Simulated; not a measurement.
# Relaxation around an O vacancy in In₂Si₂O₇

An O vacancy in In₂Si₂O₇, a crystal with space group C2/m: charge state +2, in a supercell of 43 atoms. The atoms were relaxed with PBEsol.

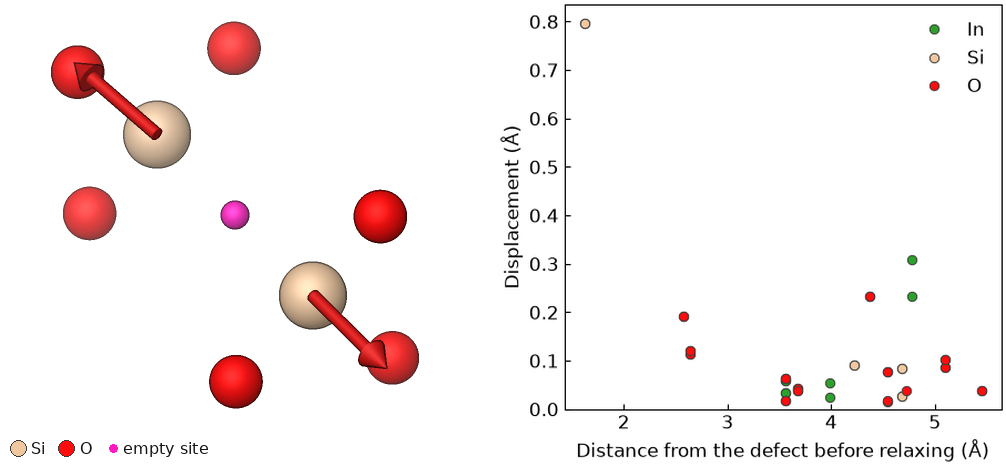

Left: the surroundings of the defect before relaxing, with arrows 2 times as long as the displacements. Right: how far each atom moves.

The nearest neighbours of the empty site are two Si. Their distance from it grows from 1.62 to 2.41 Å on average. Two O from farther out come as near as that, 2.42 Å away. The largest displacement is 0.80 Å; beyond 3.6 Å, half the shortest distance between a defect and its periodic image, no atom moves by more than 0.31 Å.

Measured cost: 52 s on 2 threads of Arm Neoverse V2, shared host (relaxation of atoms, PBEsol, In8Si8O27, 43 atoms, charge +2, k-mesh 1×1×1, cutoff 420 eV).
